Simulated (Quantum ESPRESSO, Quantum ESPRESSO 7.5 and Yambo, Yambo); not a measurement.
## CdTe (F-43m): G0W0 on several meshes in Yambo

Aim: the GW shift of CdTe (F-43m) against the k mesh.

Main program and level: Quantum ESPRESSO 7.5 and Yambo 5.3.0; PBE and many-body steps on it, plane waves.

### 1. Set-up

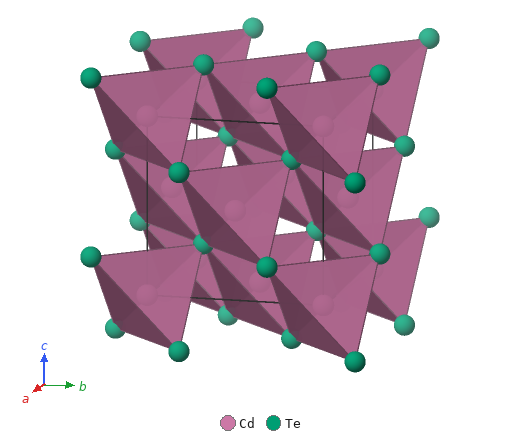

The cell as given, slightly off an axis (cadmium pink, tellurium teal). This picture shows the conventional cell, with its axes. Some periodic images of atoms are drawn too.

The cell and positions come from the Crystallography Open Database and are kept as given unless a step says otherwise. Spin-orbit coupling is left out unless a step names it.

### 2. Empty states on the mesh, 2×2×2 mesh, 93 bands

This step: Quantum ESPRESSO 7.5; DFT, PBE, plane waves, norm-conserving pseudopotentials.

The sums over transitions need many empty states on a uniform mesh; this step solves for them.

pw.in reads:

```
&control
  calculation = 'nscf'
  prefix = 'x'
  outdir = 'o'
  pseudo_dir = 'pseudo'
/
&system
  ibrav = 0
  nat = 2
  ntyp = 2
  ecutwfc = 94.0
  nbnd = 93
  force_symmorphic = .true.
/
&electrons
  conv_thr = 1e-9
  electron_maxstep = 80
  diago_full_acc = .true.
  diago_thr_init = 5e-6
/
ATOMIC_SPECIES
  Cd 112.41 Cd.upf
  Te 127.6 Te.upf
CELL_PARAMETERS angstrom
  0.0000000000 3.2400000000 3.2400000000
  3.2400000000 0.0000000000 3.2400000000
  3.2400000000 3.2400000000 0.0000000000
ATOMIC_POSITIONS crystal
  Cd 0.0000000000 0.0000000000 0.0000000000
  Te 0.2500000000 0.2500000000 0.2500000000
K_POINTS automatic
  2 2 2 0 0 0
```

Command:

```sh
> OMP_NUM_THREADS=1 mpirun -n 4 pw.x -nk 4 -in pw.in > pw.out
```

Output:

```text
Program PWSCF v.7.5 starts

     This program is part of the open-source Quantum ESPRESSO suite
     for quantum simulation of materials; please cite
         "P. Giannozzi et al., J. Phys.:Condens. Matter 21 395502 (2009);
         "P. Giannozzi et al., J. Phys.:Condens. Matter 29 465901 (2017);
         "P. Giannozzi et al., J. Chem. Phys. 152 154105 (2020);
     in publications or presentations arising from this work. More details at

     Atomic positions and unit cell read from directory:
     o/x.save/

     Message from routine setup:
[...]
k =-0.7071 0.0000 0.0000 (  7078 PWs)   bands (ev):

  -150.4559-100.4824-100.4824-100.4824 -93.9054 -54.9603 -54.9602 -54.9602
[...]
50.9832  51.0558  52.7618  53.0888  53.0888  53.1275  53.8553  53.8553
    54.3504  54.6428  54.6428  54.8523  55.2127  55.8831  55.8831  57.6084
    58.6802  58.6802  59.6936  61.3820  61.5096

     highest occupied, lowest unoccupied level (ev):     8.2696    9.0401

     XML data file, pseudopotentials, collected wavefunctions

=------------------------------------------------------------------------------=
   JOB DONE.
=------------------------------------------------------------------------------=
```

Wall time 9.6 s (4 MPI ranks of Arm Neoverse V1, shared host); peak memory 0.41 GiB; 38 s of CPU time.

Numbers from this step:

| Property | Result |
| --- | --- |
| gap | 0.7705 eV |
| k of the valence top | 0, 0, 0 |
| k of the conduction bottom | 0, 0, 0 |
| least direct gap | 0.7705 eV |
| k points computed | 3 |
| lowest point of the top converged band, above the valence top | 51.4726 eV |

On this mesh the gap is 0.770 eV.

The density comes from a self-consistent run that is not shown.

### 3. Conversion and set-up

This step: Yambo 5.3.0; conversion and set-up on PBE, plane waves, norm-conserving pseudopotentials.

The states are converted to the many-body program's format and the q mesh is built.

Command:

```sh
> (cd o/x.save; p2y > p2y.log; mv SAVE ../..); yambo > setup.log
```

Output:

```text
 Yambo, version 5.3.0

 [02] CORE Variables Setup
 =========================

  [02.01] Unit cells
  ==================

  Cell kind             :  FCC
  Atoms in the cell     :  Cd  Te
  number of Cd atoms    :  1
  number of Te atoms    :  1

  List of atomic masses
  Mass of Cd    :  112.4100
  Mass of Te    :  127.6000

  List of atomic coordinates    : [cc]
  Cd1       :  0.000000  0.000000  0.000000  order 1
  Te1       :  3.061356  3.061356  3.061356  order 2

  Alat factors          :  6.122713  6.122713  6.122713 [a.u.]
  Direct lattice volume :  459.0517 [a.u.]
[...]
0.000000  0.000000  0.000000  0.000000  0.000000  0.000000  0.000000  0.000000

 [03] Transferred momenta grid and indexing
 ==========================================

 IBZ Q-points                                      :  3
 BZ  Q-points                                      :   8

 K/Q-points units:
 rlu = crystal or reduced units; cc = cartesian coordinates; iku = interal k-units

 Q [1]          [rlu]:  0.000000  0.000000  0.000000
 Q [2]          [rlu]:  0.14262E-16  0.14262E-16 -0.50000
 Q [3]          [rlu]:  0.42627E-17 -0.50000     -0.50000

  [03.01] X indexes
  =================

   [03.01.01] Sigma indexes
   ========================

 [06] Game Over & Game summary
```

### 4. 2×2×2

Now the one-shot GW correction: screening in the RPA, then the self-energy of the levels asked for.

This step: G0W0 on PBE, plane waves, norm-conserving pseudopotentials.

gw13.in reads:

```
HF_and_locXC
gw0
dyson
ppa
em1d
rim_cut
RandQpts= 1000000
RandGvec= 1 RL
EXXRLvcs= 94 Ry
VXCRLvcs= 376 Ry
Chimod= "HARTREE"
% BndsRnXp
 1 | 93 |
%
NGsBlkXp= 11 Ry
% LongDrXp
 1 | 1 | 1 |
%
% GbndRnge
 1 | 93 |
%
DysSolver= "n"
ExtendOut
PPAPntXp= 27.21138 eV
% QPkrange
 1 | 1 | 21 | 24 |
%
```

Command:

```sh
> OMP_NUM_THREADS=1 mpirun -n 4 yambo -F gw13.in -J gw13 -C gw13 > gw13.log
```

Output:

```text
 Yambo, version 5.3.0

 [02] CORE Variables Setup
 =========================

  [... cell, symmetries and grids as in the set-up ...]

  [02.05] Energies & Occupations
  ==============================

  [X] === General ===
  [X] Electronic Temperature                        :  0.000000  0.000000 [eV K]
  [X] Bosonic    Temperature                        :  0.000000  0.000000 [eV K]
  [X] Finite Temperature mode                       : no
  [X] El. density                                   :  0.64683E+24 [cm-3]
  [X] Fermi Level                                   :  8.269562 [eV]

  [X] === Gaps and Widths ===
  [X] Conduction Band Min                           :  0.770493 [eV]
  [X] Valence Band Max                              :  0.000000 [eV]
  [X] Filled Bands                                  :  22
  [X] Empty Bands                                   :   23   93
  [X] Direct Gap                                    :  0.770493 [eV]
  [X] Direct Gap localized at k                     :  1
  [X] Indirect Gap                                  :  0.770493 [eV]
  [X] Indirect Gap between kpts                     :  1  1
  [X] Last valence band width                       :  1.860930 [eV]
  [X] 1st conduction band width                     :  1.845803 [eV]

 [03] Transferred momenta grid and indexing
 ==========================================

 IBZ Q-points                                      :  3
 BZ  Q-points                                      :   8

 K/Q-points units:
 rlu = crystal or reduced units; cc = cartesian coordinates; iku = interal k-units

 Q [1]          [rlu]:  0.000000  0.000000  0.000000
 Q [2]          [rlu]:  0.14262E-16  0.14262E-16 -0.50000
 Q [3]          [rlu]:  0.42627E-17 -0.50000     -0.50000

 [04] Coloumb potential Random Integration (RIM)
 ===============================================

  [04.01] RIM initialization
  ==========================

  * Diagonal components only detected *

  8 x (sBL volume)        :  0.540354 [a.u.]
  sBZ random points       :  1000000
  Points outside the sBZ  :   7996195
  RL volume               :  0.540354 [a.u.]
  Integrated volume       :  0.540611 [a.u.]

  [04.02] RIM integrals
  =====================

  Gamma point sphere radius             :  0.147744 [a.u.]
  Points outside the sphere             :   799659
  [Int_sBZ(q=0) 1/q^2]*(Vol_sBZ)^(-1/3) =:  7.764404
                                 should be <:  7.795600

  Summary of Coulomb integrals for non-metallic bands |Q|[au] RIM/Bare

  Q [1] 0.100000E-4 0.995998 * Q [2] 0.444362 1.063913
  Q [3] 0.513105 1.063520

 [05] Dipoles
 ============

  [05.01] Setup: observables and procedures
  =========================================

 [06] Dynamic Dielectric Matrix (PPA)
 ====================================

 [WR./gw13//ndb.pp]--------------------------------------------------------------
  Brillouin Zone Q/K grids (IBZ/BZ)                :   3   8   3   8
  RL vectors                                       :   8099 [WF]
  Coulomb cutoff potential                         : none
  Electronic Temperature                           :  0.000000 [K]
  Bosonic    Temperature                           :  0.000000 [K]
  PPA    diel. fun.  energies                      : Perdew, Burke & Ernzerhof(X)+Perdew, Burke & Ernzerhof(C)
  wavefunctions                                    : Perdew, Burke & Ernzerhof(X)+Perdew, Burke & Ernzerhof(C)
  Global Gauge                                     : length
  X matrix size                                    :  307
  X band range                                     :    1   93
  X e/h energy range                               : -1.000000 -1.000000 [eV]
  X Time ordering                                  : R
  X Hxc Kernel                                     : HARTREE
  X Drude frequency                                :  0.000000  0.000000
  X poles                                          :  100.0000 [o/o]
  RL vectors in the sum                            :   8099
  [r,Vnl] included                                 : yes
  Field direction                                  :  0.577350E-5  0.577350E-5  0.577350E-5
  BZ energy Double Grid                            : no
  BZ energy DbGd points                            : 0
  BZ Q point size factor                           : -1.000000
  X Optical Averaged directions                    : none

 [07] Local Exchange-Correlation + Non-Local Fock
 ================================================

 [VXC] Plane waves :   56833
 [EXS] Plane waves :   7239

 QP @ state[ 1 ] K range:  1  1
 QP @ state[ 1 ] b range:  21  24

 [xc] Functional : Perdew, Burke & Ernzerhof(X)+Perdew, Burke & Ernzerhof(C)
 [xc] LIBXC used to calculate xc functional
  PP Number of Atomic Species                      :  2
  NLCC RL compoments                               :   56833
  PP Number of Atomic Species                      :  2
  NLCC RL compoments                               :   56833

 [xc] E_xc :  -35.80634 [Ha]
      E_xc :  -71.61268 [Ry]

  Local XC kind (lXC) : Perdew, Burke & Ernzerhof(X)+Perdew, Burke & Ernzerhof(C)
  Non-Local XC kind (nlXC) : Hartree-Fock

  Corrections @ K [1] :  [eV]
 <21|nlXC|21> = -16.85498  0.67642E-17 <21|lXC|21> = -14.50990  0.58110E-19
 <22|nlXC|22> = -16.85496 -0.12259E-17 <22|lXC|22> = -14.50988 -0.94413E-16
 <23|nlXC|23> = -7.166475  0.24696E-17 <23|lXC|23> = -11.86076 -0.18873E-15
 <24|nlXC|24> = -5.542879 -0.11612E-17 <24|lXC|24> = -10.04279  0.18881E-15

 [08] Dyson equation: Newton solver
 ==================================

  [08.01] G0W0 (W PPA)
  ====================

  [  GW  ] Bands range     :    1   93
  [GW/PPA] G damping       :  0.100000 [eV]

  QP @ state[ 1 ] K range:  1  1
  QP @ state[ 1 ] b range:  21  24

   Sc/G bands                                       :    1   93
   Sc/G damping                                     :  0.100000 ev
   Sc bands terminator                              : no
   Sx RL components                                 :   7239

   QP @ state[ 1 ] K range                          :  1  1
   QP @ state[ 1 ] b range                          :  21  24
   GF energies kind                                 : Perdew, Burke & Ernzerhof(X)+Perdew, Burke & Ernzerhof(C)
   GF WF`s kind                                     : Perdew, Burke & Ernzerhof(X)+Perdew, Burke & Ernzerhof(C)
   Xs energies kind                                 : Perdew, Burke & Ernzerhof(X)+Perdew, Burke & Ernzerhof(C)
   Xs WF`s kind                                     : Perdew, Burke & Ernzerhof(X)+Perdew, Burke & Ernzerhof(C)

 [11] Game Over & Game summary
```

This step gave:

```yaml
g0w0_gap_on_the_points_computed: 1.478 eV
starting_gap_on_the_mesh: 0.7705 eV
k_of_the_valence_top: 0, 0, 0
k_of_the_conduction_bottom: 0, 0, 0
least_direct_g0w0_gap_on_the_computed_points: 1.478 eV
z_at_the_valence_top: 0.8042
z_at_the_conduction_bottom: 0.8152
```

The gap on the mesh goes from 0.77 eV to 1.48 eV, a correction of +0.71 eV.

### 5. Empty states on the mesh, 6×6×6 mesh, 93 bands

This step: Quantum ESPRESSO 7.5; DFT, PBE, plane waves, norm-conserving pseudopotentials.

pw.in, as its differences from that of step 2:

```diff
@@ -31,2 +31,2 @@
 K_POINTS automatic
-  2 2 2 0 0 0
+  6 6 6 0 0 0
```

Command:

```sh
> OMP_NUM_THREADS=1 mpirun -n 4 pw.x -nk 4 -in pw.in > pw.out
```

Output:

```text
[banner, memory and clock lines left out]
Program PWSCF v.7.5 starts

     Atomic positions and unit cell read from directory:
     o/x.save/

     Message from routine setup:
     using ibrav=0 with symmetry is DISCOURAGED, use correct ibrav instead

     G-vector sticks info

     bravais-lattice index     =            0
     lattice parameter (alat)  =       8.6588  a.u.
     unit-cell volume          =     459.0517 (a.u.)^3
     number of atoms/cell      =            2
     number of atomic types    =            2
     number of electrons       =        44.00
[...]
59.2979  60.3861  61.7533  61.7533  61.8076

          k = 0.2357 0.2357-0.2357 (  7072 PWs)   bands (ev):

  -150.4559-100.4824-100.4824-100.4824 -93.9054 -54.9602 -54.9602 -54.9602
[...]
49.3359  50.7498  50.9235  50.9235  51.1554  52.5811  52.5811  53.3038
    54.1914  54.1914  55.6075  55.6075  56.4552  56.9896  56.9896  57.2267
    59.5275  59.6007  59.6007  59.7143  61.5885

          k =-0.3536-0.3536 0.3536 (  7120 PWs)   bands (ev):

     [... further k-points ...]

     highest occupied, lowest unoccupied level (ev):     8.2696    9.0401

     XML data file, pseudopotentials, collected wavefunctions
```

The job ended after 36 s (4 MPI ranks; peak memory 0.47 GiB; 2.4 min of CPU time).

Numbers from this step:

```
gap                                                           : 0.7705 eV
k of the valence top                                          : 0, 0, 0
k of the conduction bottom                                    : 0, 0, 0
least direct gap                                              : 0.7705 eV
k points computed                                             : 16
lowest point of the top converged band, above the valence top : 51.4726 eV
```

On this mesh the gap is 0.770 eV.

### 6. Conversion and set-up

This step: Yambo 5.3.0; conversion and set-up on PBE, plane waves, norm-conserving pseudopotentials.

Command:

```sh
> (cd o/x.save; p2y > p2y.log; mv SAVE ../..); yambo > setup.log
```

Output:

```text
 Yambo, version 5.3.0

 [02] CORE Variables Setup
 =========================

  [02.01] Unit cells
  ==================

  Cell kind             :  FCC
  Atoms in the cell     :  Cd  Te
  number of Cd atoms    :  1
  number of Te atoms    :  1

  List of atomic masses
  Mass of Cd    :  112.4100
  Mass of Te    :  127.6000

  List of atomic coordinates    : [cc]
  Cd1       :  0.000000  0.000000  0.000000  order 1
  Te1       :  3.061356  3.061356  3.061356  order 2

  Alat factors          :  6.122713  6.122713  6.122713 [a.u.]
  Direct lattice volume :  459.0517 [a.u.]
[...]
Q [ 1]         [rlu]:  0.000000  0.000000  0.000000
 Q [ 2]         [rlu]: -0.71869E-18 -0.71869E-18  0.16667
 Q [ 3]         [rlu]: -0.14374E-17 -0.14374E-17  0.33333
[...]
Q [ 8]         [rlu]:  0.68355E-16  0.16667     -0.33333
 Q [ 9]         [rlu]:  0.14374E-17  0.16667     -0.16667
 Q [10]         [rlu]: -0.28418E-17  0.33333      0.33333
     [... 4 further rows ...]
 Q [15]         [rlu]:  0.166667  0.333333 -0.333333
 Q [16]         [rlu]:  0.166667 -0.500000 -0.333333

  [03.01] X indexes
  =================

   [03.01.01] Sigma indexes
   ========================

 [06] Game Over & Game summary
```

### 7. 6×6×6

This step: G0W0 on PBE, plane waves, norm-conserving pseudopotentials.

gw14.in reads:

```
HF_and_locXC
gw0
dyson
ppa
em1d
rim_cut
RandQpts= 1000000
RandGvec= 1 RL
EXXRLvcs= 94 Ry
VXCRLvcs= 376 Ry
Chimod= "HARTREE"
% BndsRnXp
 1 | 93 |
%
NGsBlkXp= 11 Ry
% LongDrXp
 1 | 1 | 1 |
%
% GbndRnge
 1 | 93 |
%
DysSolver= "n"
ExtendOut
PPAPntXp= 27.21138 eV
% QPkrange
 1 | 1 | 21 | 24 |
%
```

Command:

```sh
> OMP_NUM_THREADS=1 mpirun -n 4 yambo -F gw14.in -J gw14 -C gw14 > gw14.log
```

Output:

```text
 Yambo, version 5.3.0

 [02] CORE Variables Setup
 =========================

  [... cell, symmetries and grids as in the set-up ...]

  [02.05] Energies & Occupations
  ==============================

  [X] === General ===
  [X] Electronic Temperature                        :  0.000000  0.000000 [eV K]
  [X] Bosonic    Temperature                        :  0.000000  0.000000 [eV K]
  [X] Finite Temperature mode                       : no
  [X] El. density                                   :  0.64683E+24 [cm-3]
  [X] Fermi Level                                   :  8.269562 [eV]

  [X] === Gaps and Widths ===
  [X] Conduction Band Min                           :  0.770493 [eV]
  [X] Valence Band Max                              :  0.000000 [eV]
  [X] Filled Bands                                  :  22
  [X] Empty Bands                                   :   23   93
  [X] Direct Gap                                    :  0.770493 [eV]
  [X] Direct Gap localized at k                     :  1
  [X] Indirect Gap                                  :  0.770493 [eV]
  [X] Indirect Gap between kpts                     :  1  1
  [X] Last valence band width                       :  2.116175 [eV]
  [X] 1st conduction band width                     :  2.948735 [eV]

 [03] Transferred momenta grid and indexing
 ==========================================

 IBZ Q-points                                      :  16
 BZ  Q-points                                      :  216

 K/Q-points units:
 rlu = crystal or reduced units; cc = cartesian coordinates; iku = interal k-units

 Q [ 1]         [rlu]:  0.000000  0.000000  0.000000
 Q [ 2]         [rlu]: -0.71869E-18 -0.71869E-18  0.16667
 Q [ 3]         [rlu]: -0.14374E-17 -0.14374E-17  0.33333
[...]
================================================

 [VXC] Plane waves :   56833
 [EXS] Plane waves :   7239

 QP @ state[ 1 ] K range:  1  1
 QP @ state[ 1 ] b range:  21  24

 [xc] Functional : Perdew, Burke & Ernzerhof(X)+Perdew, Burke & Ernzerhof(C)
 [xc] LIBXC used to calculate xc functional
  PP Number of Atomic Species                      :  2
  NLCC RL compoments                               :   56833
  PP Number of Atomic Species                      :  2
  NLCC RL compoments                               :   56833

 [xc] E_xc :  -35.75096 [Ha]
      E_xc :  -71.50191 [Ry]

  Local XC kind (lXC) : Perdew, Burke & Ernzerhof(X)+Perdew, Burke & Ernzerhof(C)
  Non-Local XC kind (nlXC) : Hartree-Fock

  Corrections @ K [1] :  [eV]
 <21|nlXC|21> = -16.24571  0.96157E-17 <21|lXC|21> = -14.41081  0.18882E-15
 <22|nlXC|22> = -16.24569  0.53495E-18 <22|lXC|22> = -14.41079  0.18882E-15
 <23|nlXC|23> = -8.473480 -0.19744E-17 <23|lXC|23> = -11.99308  0.13143E-19
 <24|nlXC|24> = -5.999905 -0.59126E-18 <24|lXC|24> = -10.13993 -0.28322E-15

 [08] Dyson equation: Newton solver
 ==================================

  [08.01] G0W0 (W PPA)
  ====================

  [  GW  ] Bands range     :    1   93
  [GW/PPA] G damping       :  0.100000 [eV]

  QP @ state[ 1 ] K range:  1  1
  QP @ state[ 1 ] b range:  21  24

   Sc/G bands                                       :    1   93
   Sc/G damping                                     :  0.100000 ev
   Sc bands terminator                              : no
   Sx RL components                                 :   7239

   QP @ state[ 1 ] K range                          :  1  1
   QP @ state[ 1 ] b range                          :  21  24
   GF energies kind                                 : Perdew, Burke & Ernzerhof(X)+Perdew, Burke & Ernzerhof(C)
   GF WF`s kind                                     : Perdew, Burke & Ernzerhof(X)+Perdew, Burke & Ernzerhof(C)
   Xs energies kind                                 : Perdew, Burke & Ernzerhof(X)+Perdew, Burke & Ernzerhof(C)
   Xs WF`s kind                                     : Perdew, Burke & Ernzerhof(X)+Perdew, Burke & Ernzerhof(C)

 [11] Game Over & Game summary
```

Numbers from this step:

```
G0W0 gap on the points computed              : 1.554 eV
starting gap on the mesh                     : 0.7705 eV
k of the valence top                         : 0, 0, 0
k of the conduction bottom                   : 0, 0, 0
least direct G0W0 gap on the computed points : 1.554 eV
Z at the valence top                         : 0.8011
Z at the conduction bottom                   : 0.8142
```

Against G0W0 in Yambo (2×2×2 mesh, 93 bands, screening to 149.7 eV, Godby-Needs plasmon pole), the gap moves by +0.076 eV.

### 8. The runs together

```tsv
run	mesh	bands	screening cutoff (eV)	DFT gap (eV)	gap on the mesh (eV)	direct (eV)
2×2×2	2×2×2	93	149.7	0.770	1.478	1.478
6×6×6	6×6×6	93	149.7	0.770	1.554	1.554
```

### 9. Results

| Property | Result |
| --- | --- |
| 2×2×2 | 1.478 eV |
| 6×6×6 | 1.554 eV |
| known limits | not at the basis limit; no spin-orbit coupling; coarse k mesh |

6×6×6: +0.076 eV against 2×2×2. Bands and cutoff are finite, so the gap is not at the basis limit. The miss can reach some tenths of an eV and take either sign; the mesh is an error of its own. In the G0W0 runs levels were corrected at 1 k point alone, so a gap called «on the mesh» is the least over those, and an edge elsewhere would be missed. The 2×2×2 mesh is coarse for this cell, which bears on the long-range parts of exchange and screening. The many-body steps are scalar-relativistic: spin-orbit coupling is not in them.

[Paths, hosts, dates, memory and timing lines, banners, echoed tables and standing remarks are left out of the program output.]

[Logs are printed without paths, hosts, clocks, repeated set-up lines and the standing remarks that a program may print on its own settings, such as how far it seeks lower states.]

[Runs of the session that timed out or met a known fault of the program may be left out.]

[Hosts, paths, dates, database ids (printed as entryN), source tags and the programs' standing remarks are cut or masked in the printed files.]
